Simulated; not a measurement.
# CHSi (doublet): PBE, r2SCAN, B97M-V over a scan of the scale of all distances, 6-31G

Aim: run CHSi (doublet) with these functionals over a scan of the scale of all distances, and hold them against the top wave-function level at the same points.

Computed with an electronic-structure code, Gaussian basis. Level: 6-31G, all electrons in the functionals.

Plan: PBE, r2SCAN, B97M-V, at 0.882; 1.000; 1.130; 1.299; 1.479; 1.751; 1.986; 2.390.

12 further runs of the same task are left out: 2 for a known fault of the program, 9 that didn't finish, 1 set aside as unsound or not needed.

## Step 1: The system

The geometry derives from a PBE0/def2-TZVP stationary point (not a proven minimum). All distances are scaled together.

3 atoms, charge 0, spin multiplicity 2.

Atoms are counted from 1 here; the program's logs count them from 0.

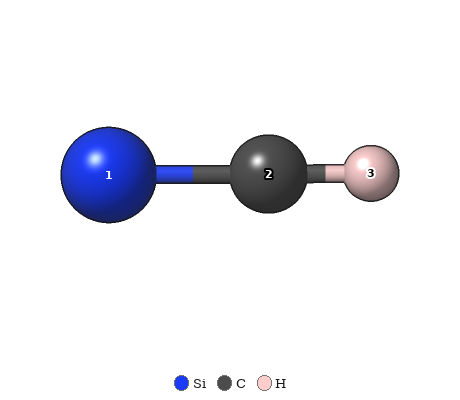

The structure; silicon blue, carbon dark grey, hydrogen pink; atoms are numbered from 1 in the order of the file.

No dispersion term is added; B97M-V holds VV10 nonlocal correlation.

The geometry shown and the zero of energy belong to the point 1.000. The yardstick, FCI, and other wave-function levels (R restricted, U unrestricted, valence and pair active spaces) come from earlier runs.

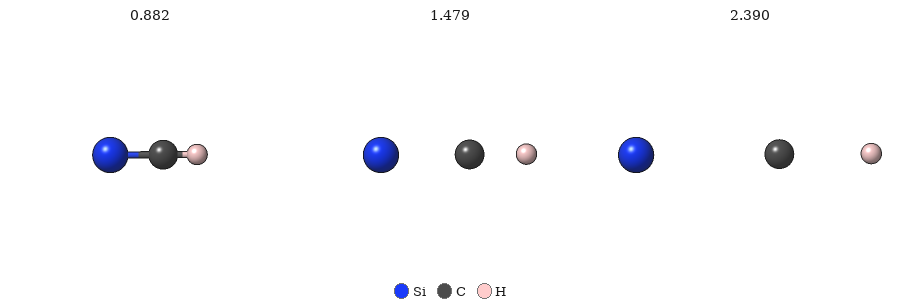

Three points of the scan; sticks are drawn by distance.

## Step 2: PBE, 0.882

in.yaml

```yaml
crystal:
  periodic: [false, false, false]
  atoms:
    - {symbol: Si, position_ang: [0.000000, 0.000000, 1.306632]}
    - {symbol: C, position_ang: [0.000000, 0.000000, -0.177290]}
    - {symbol: H, position_ang: [0.000000, 0.000000, -1.129341]}
basis:
  gaussian: {orbitals: 6-31G}
magnetization: {spin_polarized: true, initial_magnetization: 1}
hamiltonian: {xc: {name: PBE}}
output: {orbitals: {seedname: orbitals}}
```

On the command line:

```console
$ dft run in.yaml --threads 1 --pin off --events-out ev --progress --plain --max-ram 2393MiB
```

Standard output, cut to the lines that bear on the results:

```text
Functional definition: PBE
  name "PBE"
  cite "Perdew, Burke & Ernzerhof, Phys. Rev. Lett. 77, 3865 (1996) doi:10.1103/PhysRevLett.77.3865"
  parent pbe
[...]
299 factors; integrals over basis functions are off by at most 2.3e-4 eV
[...]
mean field -8918.12201867 eV, -327.7349392658 hartree, gradient 1.2e-6 eV, S^2 0.752411; 7 other end points of the search recorded, 0 dependent functions left out
reference -8918.12204137 eV, -327.7349401002 hartree; 11, 10 occupied and 13, 14 virtual orbitals, 299 factors
Total energy: -8918.12204137 eV, -327.7349401002 hartree
```

It took 1.6 s on 1 thread of Arm Neoverse V1, shared host.

From the report: ⟨S²⟩ of the determinant 0.752 (pure doublet: 0.75).

## Step 3: PBE, 1.000

in.yaml

```yaml
crystal:
  periodic: [false, false, false]
  atoms:
    - {symbol: Si, position_ang: [0.000000, 0.000000, 1.481442]}
    - {symbol: C, position_ang: [0.000000, 0.000000, -0.201009]}
    - {symbol: H, position_ang: [0.000000, 0.000000, -1.280432]}
basis:
  gaussian: {orbitals: 6-31G}
magnetization: {spin_polarized: true, initial_magnetization: 1}
hamiltonian: {xc: {name: PBE}}
output: {orbitals: {seedname: orbitals}}
```

The command is unchanged.

Standard output, cut to the lines that bear on the results:

```text
Functional definition: PBE
  name "PBE"
  cite "Perdew, Burke & Ernzerhof, Phys. Rev. Lett. 77, 3865 (1996) doi:10.1103/PhysRevLett.77.3865"
  parent pbe
[...]
299 factors; integrals over basis functions are off by at most 2.4e-4 eV
[...]
mean field -8920.02459378 eV, -327.8048576115 hartree, gradient 1.5e-5 eV, S^2 0.754632; 7 other end points of the search recorded, 0 dependent functions left out
reference -8920.02461637 eV, -327.8048584418 hartree; 11, 10 occupied and 13, 14 virtual orbitals, 299 factors
Total energy: -8920.02461637 eV, -327.8048584418 hartree
```

Run time: 1.7 s. Hardware: 1 thread of Arm Neoverse V1, shared host.

From the report: ⟨S²⟩ of the determinant 0.755 (pure doublet: 0.75).

## Step 4: PBE, 1.130

in.yaml

```yaml
crystal:
  periodic: [false, false, false]
  atoms:
    - {symbol: Si, position_ang: [0.000000, 0.000000, 1.674029]}
    - {symbol: C, position_ang: [0.000000, 0.000000, -0.227141]}
    - {symbol: H, position_ang: [0.000000, 0.000000, -1.446889]}
basis:
  gaussian: {orbitals: 6-31G}
magnetization: {spin_polarized: true, initial_magnetization: 1}
hamiltonian: {xc: {name: PBE}}
output: {orbitals: {seedname: orbitals}}
```

The command is unchanged.

Standard output, cut to the lines that bear on the results:

```text
Functional definition: PBE
  name "PBE"
  cite "Perdew, Burke & Ernzerhof, Phys. Rev. Lett. 77, 3865 (1996) doi:10.1103/PhysRevLett.77.3865"
  parent pbe
[...]
299 factors; integrals over basis functions are off by at most 2.7e-4 eV
[...]
mean field -8919.58817560 eV, -327.7888195391 hartree, gradient 2.4e-5 eV, S^2 0.764349; 3 other end points of the search recorded, 0 dependent functions left out
reference -8919.58819835 eV, -327.7888203753 hartree; 11, 10 occupied and 13, 14 virtual orbitals, 299 factors
Total energy: -8919.58819835 eV, -327.7888203753 hartree
```

Run time: 0.9 s. Hardware: 1 thread of Arm Neoverse V1, shared host.

From the report: ⟨S²⟩ of the determinant 0.764 (pure doublet: 0.75).

From 1.000: +0.436 eV.

## Step 5: PBE, 1.299

in.yaml

```yaml
crystal:
  periodic: [false, false, false]
  atoms:
    - {symbol: Si, position_ang: [0.000000, 0.000000, 1.924393]}
    - {symbol: C, position_ang: [0.000000, 0.000000, -0.261111]}
    - {symbol: H, position_ang: [0.000000, 0.000000, -1.663282]}
basis:
  gaussian: {orbitals: 6-31G}
magnetization: {spin_polarized: true, initial_magnetization: 1}
hamiltonian: {xc: {name: PBE}}
output: {orbitals: {seedname: orbitals}}
```

Launched as before.

Standard output, cut to the lines that bear on the results:

```text
Functional definition: PBE
  name "PBE"
  cite "Perdew, Burke & Ernzerhof, Phys. Rev. Lett. 77, 3865 (1996) doi:10.1103/PhysRevLett.77.3865"
  parent pbe
[...]
299 factors; integrals over basis functions are off by at most 3.0e-4 eV
[...]
mean field -8917.73423246 eV, -327.7206883854 hartree, gradient 1.8e-5 eV, S^2 0.952669; 10 other end points of the search recorded, 0 dependent functions left out
reference -8917.73425632 eV, -327.7206892625 hartree; 11, 10 occupied and 13, 14 virtual orbitals, 299 factors
Total energy: -8917.73425632 eV, -327.7206892625 hartree
```

Run time: 2.3 s. Hardware: 1 thread of Arm Neoverse V1, shared host.

From the report: ⟨S²⟩ of the determinant 0.953 (pure doublet: 0.75).

From 1.000: +2.290 eV.

## Step 6: PBE, 1.479

in.yaml

```yaml
crystal:
  periodic: [false, false, false]
  atoms:
    - {symbol: Si, position_ang: [0.000000, 0.000000, 2.191052]}
    - {symbol: C, position_ang: [0.000000, 0.000000, -0.297293]}
    - {symbol: H, position_ang: [0.000000, 0.000000, -1.893759]}
basis:
  gaussian: {orbitals: 6-31G}
magnetization: {spin_polarized: true, initial_magnetization: 1}
hamiltonian: {xc: {name: PBE}}
output: {orbitals: {seedname: orbitals}}
```

Same command.

Standard output, cut to the lines that bear on the results:

```text
Functional definition: PBE
  name "PBE"
  cite "Perdew, Burke & Ernzerhof, Phys. Rev. Lett. 77, 3865 (1996) doi:10.1103/PhysRevLett.77.3865"
  parent pbe
[...]
299 factors; integrals over basis functions are off by at most 3.3e-4 eV
[...]
mean field -8915.75403996 eV, -327.6479176534 hartree, gradient 2.2e-5 eV, S^2 1.354443; 9 other end points of the search recorded, 0 dependent functions left out
reference -8915.75406640 eV, -327.6479186251 hartree; 11, 10 occupied and 13, 14 virtual orbitals, 299 factors
Total energy: -8915.75406640 eV, -327.6479186251 hartree
```

It took 3.5 s on 1 thread of Arm Neoverse V1, shared host.

From the report: ⟨S²⟩ of the determinant 1.354 (pure doublet: 0.75). The determinant is far from a pure spin state, so its energy mixes those of several spin states (harmless only where they are near-degenerate, as at dissociation).

From 1.000: +4.271 eV.

## Step 7: PBE, 1.751

in.yaml

```yaml
crystal:
  periodic: [false, false, false]
  atoms:
    - {symbol: Si, position_ang: [0.000000, 0.000000, 2.594004]}
    - {symbol: C, position_ang: [0.000000, 0.000000, -0.351967]}
    - {symbol: H, position_ang: [0.000000, 0.000000, -2.242037]}
basis:
  gaussian: {orbitals: 6-31G}
magnetization: {spin_polarized: true, initial_magnetization: 1}
hamiltonian: {xc: {name: PBE}}
output: {orbitals: {seedname: orbitals}}
```

Same command.

Standard output, cut to the lines that bear on the results:

```text
Functional definition: PBE
  name "PBE"
  cite "Perdew, Burke & Ernzerhof, Phys. Rev. Lett. 77, 3865 (1996) doi:10.1103/PhysRevLett.77.3865"
  parent pbe
[...]
299 factors; integrals over basis functions are off by at most 2.0e-4 eV
[...]
mean field -8913.52299474 eV, -327.5659282538 hartree, gradient 1.5e-5 eV, S^2 1.627252; 14 other end points of the search recorded, 0 dependent functions left out
reference -8913.52302442 eV, -327.5659293447 hartree; 11, 10 occupied and 13, 14 virtual orbitals, 299 factors
Total energy: -8913.52302442 eV, -327.5659293447 hartree
```

Wall time 4.5 s (1 thread of Arm Neoverse V1, shared host).

From the report: ⟨S²⟩ of the determinant 1.627 (pure doublet: 0.75). The determinant is far from a pure spin state, so its energy mixes those of several spin states (harmless only where they are near-degenerate, as at dissociation).

From 1.000: +6.502 eV.

## Step 8: PBE, 1.986

in.yaml

```yaml
crystal:
  periodic: [false, false, false]
  atoms:
    - {symbol: Si, position_ang: [0.000000, 0.000000, 2.942143]}
    - {symbol: C, position_ang: [0.000000, 0.000000, -0.399205]}
    - {symbol: H, position_ang: [0.000000, 0.000000, -2.542939]}
basis:
  gaussian: {orbitals: 6-31G}
magnetization: {spin_polarized: true, initial_magnetization: 1}
hamiltonian: {xc: {name: PBE}}
output: {orbitals: {seedname: orbitals}}
```

Same command.

Standard output, cut to the lines that bear on the results:

```text
Functional definition: PBE
  name "PBE"
  cite "Perdew, Burke & Ernzerhof, Phys. Rev. Lett. 77, 3865 (1996) doi:10.1103/PhysRevLett.77.3865"
  parent pbe
[...]
299 factors; integrals over basis functions are off by at most 1.3e-4 eV
[...]
mean field -8912.31158979 eV, -327.5214099430 hartree, gradient 5.5e-7 eV, S^2 2.044541; 17 other end points of the search recorded, 0 dependent functions left out
reference -8912.31162234 eV, -327.5214111390 hartree; 11, 10 occupied and 13, 14 virtual orbitals, 299 factors
Total energy: -8912.31162234 eV, -327.5214111390 hartree
```

Run time: 6 s. Hardware: 1 thread of Arm Neoverse V1, shared host.

From the report: ⟨S²⟩ of the determinant 2.045 (pure doublet: 0.75). The determinant is far from a pure spin state, so its energy mixes those of several spin states (harmless only where they are near-degenerate, as at dissociation).

From 1.000: +7.713 eV.

## Step 9: PBE, 2.390

in.yaml

```yaml
crystal:
  periodic: [false, false, false]
  atoms:
    - {symbol: Si, position_ang: [0.000000, 0.000000, 3.540646]}
    - {symbol: C, position_ang: [0.000000, 0.000000, -0.480412]}
    - {symbol: H, position_ang: [0.000000, 0.000000, -3.060233]}
basis:
  gaussian: {orbitals: 6-31G}
magnetization: {spin_polarized: true, initial_magnetization: 1}
hamiltonian: {xc: {name: PBE}}
output: {orbitals: {seedname: orbitals}}
```

Same command.

Standard output, cut to the lines that bear on the results:

```text
Functional definition: PBE
  name "PBE"
  cite "Perdew, Burke & Ernzerhof, Phys. Rev. Lett. 77, 3865 (1996) doi:10.1103/PhysRevLett.77.3865"
  parent pbe
[...]
299 factors; integrals over basis functions are off by at most 2.0e-4 eV
[...]
mean field -8911.42658894 eV, -327.4888867615 hartree, gradient 1.0e-6 eV, S^2 2.514022; 28 other end points of the search recorded, 0 dependent functions left out
reference -8911.42662667 eV, -327.4888881480 hartree; 11, 10 occupied and 13, 14 virtual orbitals, 299 factors
Total energy: -8911.42662667 eV, -327.4888881480 hartree
```

Wall time 13 s (1 thread of Arm Neoverse V1, shared host).

From the report: ⟨S²⟩ of the determinant 2.514 (pure doublet: 0.75). The determinant is far from a pure spin state, so its energy mixes those of several spin states (harmless only where they are near-degenerate, as at dissociation).

From 1.000: +8.598 eV.

## Step 10: r2SCAN, 0.882

in.yaml

```yaml
crystal:
  periodic: [false, false, false]
  atoms:
    - {symbol: Si, position_ang: [0.000000, 0.000000, 1.306632]}
    - {symbol: C, position_ang: [0.000000, 0.000000, -0.177290]}
    - {symbol: H, position_ang: [0.000000, 0.000000, -1.129341]}
basis:
  gaussian: {orbitals: 6-31G}
magnetization: {spin_polarized: true, initial_magnetization: 1}
hamiltonian: {xc: {name: r2SCAN}}
output: {forces: true}
```

The command is unchanged.

Standard output:

```text
Functional definition: r2SCAN
  name "r2SCAN"
  cite "Furness, Kaplan, Ning, Perdew & Sun, J. Phys. Chem. Lett. 11, 8208 (2020) doi:10.1021/acs.jpclett.0c02405"
  cite "Furness, Kaplan, Ning, Perdew & Sun, J. Phys. Chem. Lett. 11, 9248 (2020) doi:10.1021/acs.jpclett.0c03077"
  parent r2scan
  parameter k0 = 0.174
  parameter k1 = 0.065
  parameter a1 = 4.9479
  exchange = r2scan_x(k0 = k0, k1 = k1, a1 = a1)
  correlation = r2scan_c
299 factors; integrals over basis functions are off by at most 2.3e-4 eV
mean field evaluation 1: about -8906.3128 eV, gradient 5.1e1 eV
mean field evaluation 2: about -8841.9472 eV, gradient 8.0e1 eV
mean field evaluation 4: about -8921.5515 eV, gradient 5.4e0 eV
mean field evaluation 8: about -8921.7334 eV, gradient 2.0e-1 eV
mean field evaluation 16: about -8921.7351 eV, gradient 2.4e-4 eV
mean field evaluation 32: about -8922.2181 eV, gradient 3.5e-5 eV
mean field evaluation 64: about -8921.7350 eV, gradient 7.0e-2 eV
mean field evaluation 96: about -8922.1908 eV, gradient 5.5e-1 eV
mean field -8922.21813677 eV, -327.8854688297 hartree, gradient 1.8e-6 eV, S^2 0.754175; 9 other end points of the search recorded, 0 dependent functions left out
the calculation of the forces begins
reference -8922.21814476 eV, -327.8854691232 hartree; 11, 10 occupied and 13, 14 virtual orbitals, 299 factors
Total energy: -8922.21814476 eV, -327.8854691232 hartree
Atom 0 at     0.000000     0.000000     1.306632 Å, force     0.000000    -0.000000    14.274290 eV/Å
Atom 1 at     0.000000     0.000000    -0.177290 Å, force    -0.000000     0.000000    -7.403872 eV/Å
Atom 2 at     0.000000     0.000000    -1.129341 Å, force    -0.000000     0.000000    -6.870418 eV/Å
Dipole moment:     0.000000     0.000000    -0.253740 e Å
```

It took 7 s on 1 thread of Arm Neoverse V1, shared host.

From the report: ⟨S²⟩ of the determinant 0.754 (pure doublet: 0.75).

## Step 11: r2SCAN, 1.000

in.yaml

```yaml
crystal:
  periodic: [false, false, false]
  atoms:
    - {symbol: Si, position_ang: [0.000000, 0.000000, 1.481442]}
    - {symbol: C, position_ang: [0.000000, 0.000000, -0.201009]}
    - {symbol: H, position_ang: [0.000000, 0.000000, -1.280432]}
basis:
  gaussian: {orbitals: 6-31G}
magnetization: {spin_polarized: true, initial_magnetization: 1}
hamiltonian: {xc: {name: r2SCAN}}
```

The command is unchanged.

Standard output, cut to the lines that bear on the results:

```text
Functional definition: r2SCAN
  name "r2SCAN"
  cite "Furness, Kaplan, Ning, Perdew & Sun, J. Phys. Chem. Lett. 11, 8208 (2020) doi:10.1021/acs.jpclett.0c02405"
  cite "Furness, Kaplan, Ning, Perdew & Sun, J. Phys. Chem. Lett. 11, 9248 (2020) doi:10.1021/acs.jpclett.0c03077"
  parent r2scan
[...]
299 factors; integrals over basis functions are off by at most 2.4e-4 eV
[...]
mean field -8924.02031435 eV, -327.9516976340 hartree, gradient 2.2e-5 eV, S^2 0.759614; 5 other end points of the search recorded, 0 dependent functions left out
reference -8924.02032256 eV, -327.9516979358 hartree; 11, 10 occupied and 13, 14 virtual orbitals, 299 factors
Total energy: -8924.02032256 eV, -327.9516979358 hartree
```

Wall time 3.3 s (1 thread of Arm Neoverse V1, shared host).

From the report: ⟨S²⟩ of the determinant 0.760 (pure doublet: 0.75).

## Step 12: r2SCAN, 1.130

in.yaml

```yaml
crystal:
  periodic: [false, false, false]
  atoms:
    - {symbol: Si, position_ang: [0.000000, 0.000000, 1.674029]}
    - {symbol: C, position_ang: [0.000000, 0.000000, -0.227141]}
    - {symbol: H, position_ang: [0.000000, 0.000000, -1.446889]}
basis:
  gaussian: {orbitals: 6-31G}
magnetization: {spin_polarized: true, initial_magnetization: 1}
hamiltonian: {xc: {name: r2SCAN}}
```

Launched as before.

Standard output, cut to the lines that bear on the results:

```text
Functional definition: r2SCAN
  name "r2SCAN"
  cite "Furness, Kaplan, Ning, Perdew & Sun, J. Phys. Chem. Lett. 11, 8208 (2020) doi:10.1021/acs.jpclett.0c02405"
  cite "Furness, Kaplan, Ning, Perdew & Sun, J. Phys. Chem. Lett. 11, 9248 (2020) doi:10.1021/acs.jpclett.0c03077"
  parent r2scan
[...]
299 factors; integrals over basis functions are off by at most 2.7e-4 eV
[...]
mean field -8923.46564114 eV, -327.9313137698 hartree, gradient 4.2e-5 eV, S^2 0.809641; 5 other end points of the search recorded, 0 dependent functions left out
reference -8923.46564963 eV, -327.9313140815 hartree; 11, 10 occupied and 13, 14 virtual orbitals, 299 factors
Total energy: -8923.46564963 eV, -327.9313140815 hartree
```

It took 2.6 s on 1 thread of Arm Neoverse V1, shared host.

From the report: ⟨S²⟩ of the determinant 0.810 (pure doublet: 0.75).

From 1.000: +0.555 eV.

## Step 13: r2SCAN, 1.299

in.yaml

```yaml
crystal:
  periodic: [false, false, false]
  atoms:
    - {symbol: Si, position_ang: [0.000000, 0.000000, 1.924393]}
    - {symbol: C, position_ang: [0.000000, 0.000000, -0.261111]}
    - {symbol: H, position_ang: [0.000000, 0.000000, -1.663282]}
basis:
  gaussian: {orbitals: 6-31G}
magnetization: {spin_polarized: true, initial_magnetization: 1}
hamiltonian: {xc: {name: r2SCAN}}
output: {forces: true}
```

The command is unchanged.

Standard output:

```text
Functional definition: r2SCAN
  name "r2SCAN"
  cite "Furness, Kaplan, Ning, Perdew & Sun, J. Phys. Chem. Lett. 11, 8208 (2020) doi:10.1021/acs.jpclett.0c02405"
  cite "Furness, Kaplan, Ning, Perdew & Sun, J. Phys. Chem. Lett. 11, 9248 (2020) doi:10.1021/acs.jpclett.0c03077"
  parent r2scan
  parameter k0 = 0.174
  parameter k1 = 0.065
  parameter a1 = 4.9479
  exchange = r2scan_x(k0 = k0, k1 = k1, a1 = a1)
  correlation = r2scan_c
299 factors; integrals over basis functions are off by at most 3.0e-4 eV
mean field evaluation 1: about -8915.5100 eV, gradient 2.9e1 eV
mean field evaluation 2: about -8846.7149 eV, gradient 7.1e1 eV
mean field evaluation 4: about -8919.8211 eV, gradient 1.3e1 eV
mean field evaluation 8: about -8921.5379 eV, gradient 4.5e-1 eV
mean field evaluation 16: about -8921.5768 eV, gradient 2.3e-3 eV
mean field evaluation 32: about -8921.3754 eV, gradient 2.7e-2 eV
mean field evaluation 64: about -8921.5768 eV, gradient 3.5e-3 eV
mean field -8921.57684788 eV, -327.8619018977 hartree, gradient 5.8e-5 eV, S^2 1.261263; 3 other end points of the search recorded, 0 dependent functions left out
the calculation of the forces begins
reference -8921.57685684 eV, -327.8619022267 hartree; 11, 10 occupied and 13, 14 virtual orbitals, 299 factors
Total energy: -8921.57685684 eV, -327.8619022267 hartree
Atom 0 at     0.000000     0.000000     1.924393 Å, force    -0.000000    -0.000000    -4.124816 eV/Å
Atom 1 at     0.000000     0.000000    -0.261111 Å, force     0.000000     0.000000    -0.250252 eV/Å
Atom 2 at     0.000000     0.000000    -1.663282 Å, force     0.000000    -0.000000     4.375069 eV/Å
Dipole moment:     0.000000    -0.000000     0.035819 e Å
```

Wall time 6.5 s (1 thread of Arm Neoverse V1, shared host).

From the report: ⟨S²⟩ of the determinant 1.261 (pure doublet: 0.75). The determinant is far from a pure spin state, so its energy mixes those of several spin states (harmless only where they are near-degenerate, as at dissociation).

From 1.000: +2.443 eV.

## Step 14: r2SCAN, 1.479

in.yaml

```yaml
crystal:
  periodic: [false, false, false]
  atoms:
    - {symbol: Si, position_ang: [0.000000, 0.000000, 2.191052]}
    - {symbol: C, position_ang: [0.000000, 0.000000, -0.297293]}
    - {symbol: H, position_ang: [0.000000, 0.000000, -1.893759]}
basis:
  gaussian: {orbitals: 6-31G}
magnetization: {spin_polarized: true, initial_magnetization: 1}
hamiltonian: {xc: {name: r2SCAN}}
```

Launched as before.

Standard output, cut to the lines that bear on the results:

```text
Functional definition: r2SCAN
  name "r2SCAN"
  cite "Furness, Kaplan, Ning, Perdew & Sun, J. Phys. Chem. Lett. 11, 8208 (2020) doi:10.1021/acs.jpclett.0c02405"
  cite "Furness, Kaplan, Ning, Perdew & Sun, J. Phys. Chem. Lett. 11, 9248 (2020) doi:10.1021/acs.jpclett.0c03077"
  parent r2scan
[...]
299 factors; integrals over basis functions are off by at most 3.3e-4 eV
[...]
mean field -8919.59112021 eV, -327.7889277516 hartree, gradient 2.2e-5 eV, S^2 1.540575; 9 other end points of the search recorded, 0 dependent functions left out
reference -8919.59112932 eV, -327.7889280866 hartree; 11, 10 occupied and 13, 14 virtual orbitals, 299 factors
Total energy: -8919.59112932 eV, -327.7889280866 hartree
```

Wall time 6 s (1 thread of Arm Neoverse V1, shared host).

From the report: ⟨S²⟩ of the determinant 1.541 (pure doublet: 0.75). The determinant is far from a pure spin state, so its energy mixes those of several spin states (harmless only where they are near-degenerate, as at dissociation).

From 1.000: +4.429 eV.

## Step 15: r2SCAN, 1.751

in.yaml

```yaml
crystal:
  periodic: [false, false, false]
  atoms:
    - {symbol: Si, position_ang: [0.000000, 0.000000, 2.594004]}
    - {symbol: C, position_ang: [0.000000, 0.000000, -0.351967]}
    - {symbol: H, position_ang: [0.000000, 0.000000, -2.242037]}
basis:
  gaussian: {orbitals: 6-31G}
magnetization: {spin_polarized: true, initial_magnetization: 1}
hamiltonian: {xc: {name: r2SCAN}}
```

Launched as before.

Standard output, cut to the lines that bear on the results:

```text
Functional definition: r2SCAN
  name "r2SCAN"
  cite "Furness, Kaplan, Ning, Perdew & Sun, J. Phys. Chem. Lett. 11, 8208 (2020) doi:10.1021/acs.jpclett.0c02405"
  cite "Furness, Kaplan, Ning, Perdew & Sun, J. Phys. Chem. Lett. 11, 9248 (2020) doi:10.1021/acs.jpclett.0c03077"
  parent r2scan
[...]
299 factors; integrals over basis functions are off by at most 2.0e-4 eV
[...]
mean field -8917.31624142 eV, -327.7053274980 hartree, gradient 2.3e-5 eV, S^2 1.880700; 13 other end points of the search recorded, 0 dependent functions left out
reference -8917.31625097 eV, -327.7053278490 hartree; 11, 10 occupied and 13, 14 virtual orbitals, 299 factors
Total energy: -8917.31625097 eV, -327.7053278490 hartree
```

Run time: 10 s. Hardware: 1 thread of Arm Neoverse V1, shared host.

From the report: ⟨S²⟩ of the determinant 1.881 (pure doublet: 0.75). The determinant is far from a pure spin state, so its energy mixes those of several spin states (harmless only where they are near-degenerate, as at dissociation).

From 1.000: +6.704 eV.

[end of part 1 of 3]
